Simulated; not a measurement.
**S: from a guess to a relaxed structure**

Aim: relax a trial structure of S and see where it ends.

Computed with an electronic-structure code (DFT PBE, scalar-relativistic, plane waves, PAW, unless a step's input says otherwise).

**1. The starting structure**

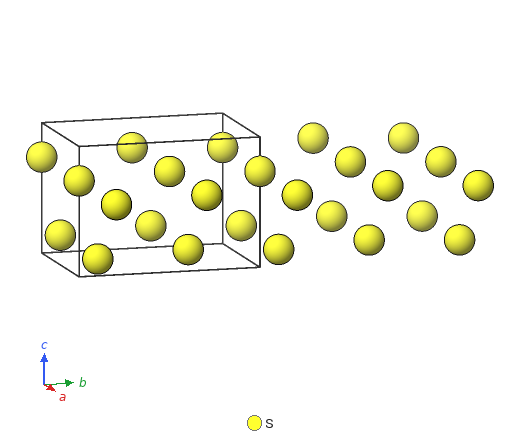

The starting structure, seen slightly off an axis (sulfur yellow). 2×2×1 cells are drawn. Atoms on the faces are drawn again on the opposite ones.

Coordinates:

```cif
data_structure
_symmetry_space_group_name_H-M 'P 1'
_symmetry_Int_Tables_number 1
_cell_length_a 4.2365
_cell_length_b 5.9050
_cell_length_c 4.1586
_cell_angle_alpha 90.000
_cell_angle_beta 90.000
_cell_angle_gamma 90.000
_cell_volume 104.03
loop_
_atom_site_label
_atom_site_type_symbol
_atom_site_fract_x
_atom_site_fract_y
_atom_site_fract_z
_atom_site_occupancy
S1 S 0.00000 0.50000 0.77172 1
S2 S 0.50000 0.00000 0.22828 1
S3 S 0.50000 0.50000 0.26378 1
S4 S 0.00000 0.00000 0.73622 1
```

Recipe of the guess: one element on all sites of the MnO type (Pmmn, No. 59). Lengths come from tabulated atomic sizes and are only a guess.

**2. Probe: one point on a coarse mesh**

The input, input.yaml:

```yaml
crystal:
  lattice:
    - [4.23646446, 0.0, 0.0]
    - [0.0, 5.90501243, 0.0]
    - [0.0, 0.0, 4.15855779]
  atoms:
    - { symbol: S, position: [0.0, 0.5, 0.77171683] }
    - { symbol: S, position: [0.5, 0.0, 0.22828317] }
    - { symbol: S, position: [0.5, 0.5, 0.26378212] }
    - { symbol: S, position: [0.0, 0.0, 0.73621788] }
basis:
  ecutwfc: 420
kpoints:
  mp_grid: { grid: [4, 4, 4] }
hamiltonian:
  xc: pbe
scf:
  occupations: { method: gaussian, width: 0.1 }
  lower_state_search: "off"
output:
  forces: true
  stress: true
  eigenvalues: true
```

Started as:

```sh
> dft run input.yaml --threads 1 --pin off --max-ram 2560MiB --backend cpu --events-out ev --progress --plain --runs-dir out
```

The log of the run, shortened:

```text
Warning: RAYON_NUM_THREADS=1 ignored (pool sized by the plan → 1); use --threads N
[...]
Pseudopotentials: kind: paw
Pseudopotential: S, paw, valence charge 6, recommended cutoff 420 eV (normal), S.paw
Functional definition: PBE
[...]
Crystal: 4 atoms, lattice volume = 104.032 Å³
Basis set: ecut = 420 eV, 2001 PW (Γ), exchange–correlation on 60×80×60 points (8 copies of the dense FFT grid, shifted against one another)
Bands: 16, of which v1, the nominal top of the filled ones, is band 12 counted from 1 (11 counted from 0)
Symmetry: 8 space group operations
Space group: Pmmn (ITA 59), of the structure as read, at distance tolerance 4.7e-5 Å
k-points: 27 of 64
[...]
Entropy (-TS):   -0.012043 eV (-3.011 meV/atom)
Fermi energy:    2.897399 eV
[...]
--- Forces (eV/Å), atoms counted from 1 ---
  atom   1  S      0.00000000     0.00000000    -0.13008076
  atom   2  S      0.00000000     0.00000000     0.13008076
  atom   3  S      0.00000000     0.00000000    -0.14669155
  atom   4  S      0.00000000     0.00000000     0.14669155
[...]
--- Stress (GPa, compression-positive) ---
      -13.961878       0.000000       0.000000
        0.000000     -14.548704       0.000000
        0.000000       0.000000     -13.104897
  P = ⅓ Tr σ = -13.8718 GPa (-138.718 kbar)
--- Band table (eV; the first three rows and the last of 27) ---
  k-point 0: bands = ["-10.7268", "-9.3809", "-8.1806", "-6.9638", "-1.7714", "-0.5496", "-0.3906", "0.5499", "0.5625", "0.6671", "3.6624", "3.7302", "3.7544", "4.3889", "4.4584", "5.0604", "8.0236", "10.1360", "10.2775", "10.4199"]
[...]
```

Run time: 6.7 s. Hardware: 1 thread of Intel Xeon at 2.50GHz (Skylake/Cascade Lake), shared host; peak memory 0.35 GiB.

Read-out: pressure -13.9 GPa, largest force 0.15 eV/Å, gap on this mesh none (metal). A guess like this is first relaxed loosely on the coarse mesh.

(Part 1 of 4 ends here.)
